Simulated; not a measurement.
# Free energy of BP against volume

BP in the cubic space group F4̄3m. Phonons at six volumes (PBE) give the vibrational free energy that is added to the static energy. Triangles mark the minima; the curves are shifted so that they don't overlap.

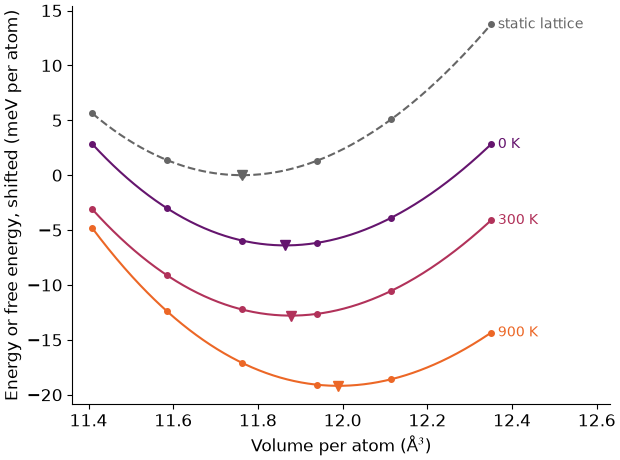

Zero-point vibrations alone move the best volume from 11.76 to 11.86 Å³ per atom, by 0.86 %. At 900 K the minimum lies at 11.99 Å³, 1.1 % above that at 0 K. Where phonons soften on expansion, a larger volume gains entropy, and with temperature that outweighs the elastic cost.

Unless a measurement is named, the values are calculated.

The run (DFPT phonons, PBE, BP, 2 atoms, k-mesh 12×12×12, cutoff 420 eV, q-mesh 4×4×4) took 62 s on 2 threads of Intel Xeon 6975P-C (Granite Rapids), shared host.
